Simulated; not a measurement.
# CH₄FNOSi: a spread of methods and bases

How do the results and run time of CH₄FNOSi respond when the settings are drawn wide?

Method: the settings change from run to run; program: unnamed code, Gaussian basis.

### 1 The relaxed structure

An earlier PBE0-D4 in a triple-zeta def2 set relaxation fixed the geometry.

SMILES `NC(=O)[SiH2]F`, 9 atoms, charge 0, spin multiplicity 1.

Atoms are counted from 1 here; the program's logs count them from 0.

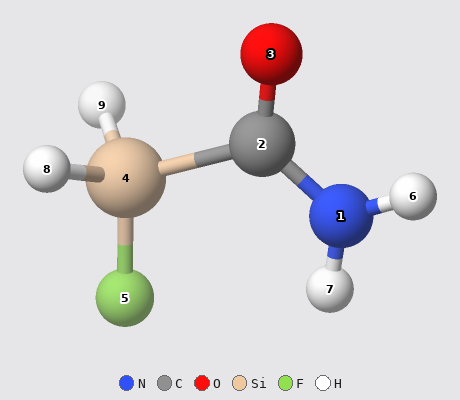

The geometry (nitrogen blue, carbon grey, oxygen red, silicon light orange, fluorine green, hydrogen white); atoms are numbered from 1 in the order of the file.

### 2 LC-wPBE/def2-SVP

Options: charge +1, multiplicity 2, restricted open-shell orbitals, coordinates scaled by 1.12.

The input, in.yaml:

```yaml
crystal:
  periodic: [false, false, false]
  atoms:
    - {symbol: N, position_ang: [-0.114940, 0.869655, 1.508919]}
    - {symbol: C, position_ang: [0.670326, 0.011452, 0.545444]}
    - {symbol: O, position_ang: [1.949369, -0.411299, 0.769291]}
    - {symbol: Si, position_ang: [-0.192936, -0.622839, -1.296251]}
    - {symbol: F, position_ang: [-1.871659, 0.012307, -1.443500]}
    - {symbol: H, position_ang: [0.361418, 1.195253, 2.480184]}
    - {symbol: H, position_ang: [-1.167818, 1.191379, 1.276056]}
    - {symbol: H, position_ang: [0.713693, -0.020128, -2.543857]}
    - {symbol: H, position_ang: [-0.248222, -2.277635, -1.315662]}
basis:
  gaussian: {orbitals: def2-SVP}
total_charge: 1
magnetization: {spin_polarized: false, initial_magnetization: 1}
hamiltonian: {xc: {name: LC-wPBE}}
```

Started as:

```bash
$ dft run in.yaml --threads 2 --pin off --events-out ev --progress --plain --max-ram 4352MiB
```

The program printed:

```text
Functional definition: LC-wPBE
  name "LC-wPBE"
  cite "Vydrov & Scuseria, J. Chem. Phys. 125, 234109 (2006) doi:10.1063/1.2409292"
  cite "Heyd & Scuseria, J. Chem. Phys. 120, 7274 (2004) doi:10.1063/1.1668634"
  cite "Ernzerhof & Perdew, J. Chem. Phys. 109, 3313 (1998) doi:10.1063/1.476928"
  cite "Perdew, Burke & Ernzerhof, Phys. Rev. Lett. 77, 3865 (1996) doi:10.1103/PhysRevLett.77.3865"
  parent pbe
  parameter omega = 0.4/bohr
  exchange = pbe_x_sr(omega) + exact_x_lr(omega)
  correlation = pbe_c
1049 factors; their error is unknown
330 factors; integrals over basis functions are off by at most 2.1e-5 eV
mean field evaluation 1: about -15189.2285 eV, gradient 8.6e1 eV
mean field evaluation 2: about -15157.4404 eV, gradient 1.5e2 eV
mean field evaluation 4: about -15205.6498 eV, gradient 2.8e1 eV
mean field evaluation 8: about -15207.7223 eV, gradient 1.3e0 eV
mean field evaluation 16: about -15207.6515 eV, gradient 2.7e-3 eV
mean field evaluation 32: about -15207.6515 eV, gradient 1.8e-5 eV
mean field evaluation 64: about -15206.9034 eV, gradient 2.7e-4 eV
mean field -15207.65149226 eV, -558.8708842241 hartree, gradient 1.8e-5 eV, S^2 0.750000; 4 other end points of the search recorded, 0 dependent functions left out
reference -15207.65149226 eV, -558.8708842243 hartree; 24, 23 occupied and 70, 71 virtual orbitals, 1049 factors
Total energy: -15207.65149226 eV, -558.8708842243 hartree
```

It took 12 s on 2 threads of Arm Neoverse V1, shared host.

### 3 wB97M-V/def2-mTZVP

Set apart from the defaults: charge -1, multiplicity 2, relativity set to none.

The input, in.yaml:

```yaml
crystal:
  periodic: [false, false, false]
  atoms:
    - {symbol: N, position_ang: [-0.102625, 0.776478, 1.347249]}
    - {symbol: C, position_ang: [0.598505, 0.010225, 0.487003]}
    - {symbol: O, position_ang: [1.740508, -0.367232, 0.686867]}
    - {symbol: Si, position_ang: [-0.172264, -0.556107, -1.157367]}
    - {symbol: F, position_ang: [-1.671124, 0.010988, -1.288840]}
    - {symbol: H, position_ang: [0.322695, 1.067190, 2.214450]}
    - {symbol: H, position_ang: [-1.042695, 1.063731, 1.139336]}
    - {symbol: H, position_ang: [0.637226, -0.017972, -2.271301]}
    - {symbol: H, position_ang: [-0.221627, -2.033603, -1.174698]}
basis:
  gaussian: {orbitals: def2-mTZVP}
total_charge: -1
magnetization: {spin_polarized: true, initial_magnetization: 1}
hamiltonian: {xc: {name: wB97M-V}, pseudopotentials: {relativity: none}}
output: {forces: true}
```

The command is unchanged.

The program printed:

```text
Functional definition: wB97M-V
  name "wB97M-V"
  cite "Mardirossian & Head-Gordon, J. Chem. Phys. 144, 214110 (2016) doi:10.1063/1.4952647"
  cite "Becke, J. Chem. Phys. 107, 8554 (1997) doi:10.1063/1.475007"
  cite "Vydrov & Van Voorhis, J. Chem. Phys. 133, 244103 (2010) doi:10.1063/1.3521275"
  # Of w^i u^j: cxij and so on, Table III.
  parameter omega = 0.3/bohr
  parameter cx = 0.15
  parameter cx01 = 1.007
  parameter cx10 = 0.259
  parameter css00 = 0.443
  parameter css04 = -1.437
  parameter css10 = -4.535
  parameter css20 = -3.390
  parameter css43 = 4.278
  parameter cos00 = 1.000
  parameter cos10 = 1.358
  parameter cos20 = 2.924
  parameter cos21 = -8.812
  parameter cos60 = -1.390
  parameter cos61 = 9.142
  parameter b = 6.0
  parameter c = 0.01
  gx(w, u) = 1 - cx + cx01*u + cx10*w
  gss(w, u) = css00 + css04*u^4 + css10*w + css20*w^2 + css43*w^4*u^3
  gos(w, u) = cos00 + cos10*w + (cos20 + cos21*u)*w^2 + (cos60 + cos61*u)*w^6
  exchange = spin_sum(e_x_unif_sr(omega)*gx(b97_w, b97_u_x)) + cx*exact_x_sr(omega) + exact_x_lr(omega)
  correlation = spin_sum(e_c_pw_mod_same_spin*gss(b97_w, b97_u_same))
      + integral(e_c_pw_mod_opposite_spin*gos(b97_w_opposite, b97_u_opposite)) + vv10(b, c)
1016 factors; their error is unknown
297 factors; integrals over basis functions are off by at most 1.3e-5 eV
mean field evaluation 1: about -15229.8155 eV, gradient 3.0e1 eV
mean field evaluation 2: about -15228.7881 eV, gradient 3.7e1 eV
mean field evaluation 4: about -15233.4942 eV, gradient 2.2e0 eV
mean field evaluation 8: about -15233.5238 eV, gradient 9.0e-2 eV
mean field evaluation 16: about -15233.5712 eV, gradient 1.4e-3 eV
mean field evaluation 32: about -15233.5722 eV, gradient 1.7e-5 eV
mean field evaluation 64: about -15232.7943 eV, gradient 5.5e0 eV
mean field -15233.57216576 eV, -559.8234514057 hartree, gradient 2.0e-7 eV, S^2 0.752167; 6 other end points of the search recorded, 0 dependent functions left out
the calculation of the forces begins
reference -15233.57221335 eV, -559.8234531543 hartree; 25, 24 occupied and 90, 91 virtual orbitals, 1016 factors
Total energy: -15233.57221335 eV, -559.8234531543 hartree
Atom 0 at    -0.102625     0.776478     1.347249 Å, force    -1.514408     1.946067     2.600479 eV/Å
Atom 1 at     0.598505     0.010225     0.487003 Å, force    -3.700994    -0.993824    -5.101254 eV/Å
Atom 2 at     1.740508    -0.367232     0.686867 Å, force     4.799695    -1.118418     1.252891 eV/Å
Atom 3 at    -0.172264    -0.556107    -1.157367 Å, force     2.299046     1.058370     3.278070 eV/Å
Atom 4 at    -1.671124     0.010988    -1.288840 Å, force    -1.579896     0.120574    -0.532291 eV/Å
Atom 5 at     0.322695     1.067190     2.214450 Å, force    -0.060151    -0.094784     0.067644 eV/Å
Atom 6 at    -1.042695     1.063731     1.139336 Å, force     0.039030     0.081498     0.027740 eV/Å
Atom 7 at     0.637226    -0.017972    -2.271301 Å, force     0.139057    -0.490741    -0.712148 eV/Å
Atom 8 at    -0.221627    -2.033603    -1.174698 Å, force    -0.421380    -0.508743    -0.881131 eV/Å
Dipole moment:    -0.787124     0.268056    -0.061242 e Å
```

It took 1.7 min on 2 threads of Arm Neoverse V1, shared host; peak memory 0.65 GiB.

Largest force 6.380 eV/Å, ⟨S²⟩ 0.752.

### 4 r2SCAN/def2-SVP

Set apart from the defaults: rVV10 dispersion.

in.yaml, as its differences from that of step 3:

```diff
@@ -13,6 +13,3 @@
 basis:
-  gaussian: {orbitals: def2-mTZVP}
-total_charge: -1
-magnetization: {spin_polarized: true, initial_magnetization: 1}
-hamiltonian: {xc: {name: wB97M-V}, pseudopotentials: {relativity: none}}
-output: {forces: true}
+  gaussian: {orbitals: def2-SVP}
+hamiltonian: {xc: {name: r2SCAN}, dispersion: rvv10}
```

Launched as before.

The program printed, cut to the lines that bear on the results:

```text
Functional definition: r2SCAN+rVV10
  name "r2SCAN+rVV10"
  cite "Furness, Kaplan, Ning, Perdew & Sun, J. Phys. Chem. Lett. 11, 8208 (2020) doi:10.1021/acs.jpclett.0c02405"
  cite "Furness, Kaplan, Ning, Perdew & Sun, J. Phys. Chem. Lett. 11, 9248 (2020) doi:10.1021/acs.jpclett.0c03077"
  cite "Vydrov & Van Voorhis, J. Chem. Phys. 133, 244103 (2010) doi:10.1063/1.3521275"
  cite "Sabatini, Gorni & de Gironcoli, Phys. Rev. B 87, 041108(R) (2013) doi:10.1103/PhysRevB.87.041108"
  cite "Ning et al., Phys. Rev. B 106, 075422 (2022) doi:10.1103/PhysRevB.106.075422"
  parent "r2scan"
[...]
1049 factors; their error is unknown
[...]
mean field -15220.90435123 eV, -559.3579178083 hartree, gradient 4.0e-5 eV, S^2 0.000000; 0 other end points of the search recorded, 0 dependent functions left out
reference -15220.90435990 eV, -559.3579181268 hartree; 24, 24 occupied and 70, 70 virtual orbitals, 1049 factors
Total energy: -15220.90435990 eV, -559.3579181268 hartree
```

Wall time 5.5 s (2 threads of Arm Neoverse V1, shared host).

### 5 RPA/6-31G*

Options: charge -1, multiplicity 2, high accuracy.

in.yaml, as its differences from that of step 4:

```diff
@@ -13,3 +13,7 @@
 basis:
-  gaussian: {orbitals: def2-SVP}
-hamiltonian: {xc: {name: r2SCAN}, dispersion: rvv10}
+  gaussian: {orbitals: "6-31G*"}
+total_charge: -1
+magnetization: {spin_polarized: true, initial_magnetization: 1}
+hamiltonian: {xc: {name: PBE0}}
+correlation: {method: rpa}
+accuracy: high
```

Launched as before.

The program printed, cut to the lines that bear on the results:

```text
Functional definition: PBE0
  name "PBE0"
  cite "Adamo & Barone, J. Chem. Phys. 110, 6158 (1999) doi:10.1063/1.478522"
  cite "Perdew, Burke & Ernzerhof, Phys. Rev. Lett. 77, 3865 (1996) doi:10.1103/PhysRevLett.77.3865"
  parent pbe
[...]
1927 factors; integrals over basis functions are off by at most 3.6e-9 eV
[...]
mean field -15221.35389460 eV, -559.3744382222 hartree, gradient 3.5e-8 eV, S^2 0.752089; 7 other end points of the search recorded, 0 dependent functions left out
9 core orbitals not correlated: weight in the atoms' cores, before any rotation towards them, 1.000 or more for the frozen orbitals, at most 0.000 for the correlated occupied ones
reference -15177.86497340 eV, -557.7762498459 hartree; 16, 15 occupied and 62, 63 virtual orbitals, 1927 factors
Total energy: -15205.43692983 eV, -558.7895005559 hartree
```

Wall time 41 s (2 threads of Arm Neoverse V1, shared host); peak memory 0.58 GiB.

⟨S²⟩ 0.752.

### 6 RPA/cc-pVTZ

Options: charge +1, multiplicity 2, atoms shaken by 0.15 Å.

The input, in.yaml:

```yaml
crystal:
  periodic: [false, false, false]
  atoms:
    - {symbol: N, position_ang: [-0.206092, 0.873229, 1.303442]}
    - {symbol: C, position_ang: [0.548709, -0.235832, 0.707387]}
    - {symbol: O, position_ang: [1.787392, -0.298362, 0.504667]}
    - {symbol: Si, position_ang: [-0.256357, -0.385231, -1.199339]}
    - {symbol: F, position_ang: [-1.932268, -0.091624, -1.000242]}
    - {symbol: H, position_ang: [0.269205, 0.987615, 2.056993]}
    - {symbol: H, position_ang: [-0.677775, 0.898655, 1.188724]}
    - {symbol: H, position_ang: [0.611564, -0.188714, -2.367854]}
    - {symbol: H, position_ang: [0.094299, -1.925386, -1.110413]}
basis:
  gaussian: {orbitals: cc-pVTZ}
total_charge: 1
magnetization: {spin_polarized: true, initial_magnetization: 1}
hamiltonian: {xc: {name: PBE}}
correlation: {method: rpa}
```

The command is unchanged.

The program printed, cut to the lines that bear on the results:

```text
Functional definition: PBE
  name "PBE"
  cite "Perdew, Burke & Ernzerhof, Phys. Rev. Lett. 77, 3865 (1996) doi:10.1103/PhysRevLett.77.3865"
  parent pbe
[...]
1229 factors; integrals over basis functions are off by at most 1.0e-3 eV
[...]
mean field -15189.36464921 eV, -558.1988551374 hartree, gradient 4.4e-6 eV, S^2 0.753730; 2 other end points of the search recorded, 0 dependent functions left out
9 core orbitals not correlated: weight in the atoms' cores, before any rotation towards them, 1.000 or more for the frozen orbitals, at most 0.000 for the correlated occupied ones
reference -15145.66749765 eV, -556.5930144364 hartree; 15, 14 occupied and 186, 187 virtual orbitals, 1229 factors
Total energy: -15187.64283851 eV, -558.1355797613 hartree
```

Run time: 18 s. Hardware: 2 threads of Arm Neoverse V1, shared host; peak memory 0.6 GiB.

⟨S²⟩ 0.754.

(Part 1 of 2 ends here.)
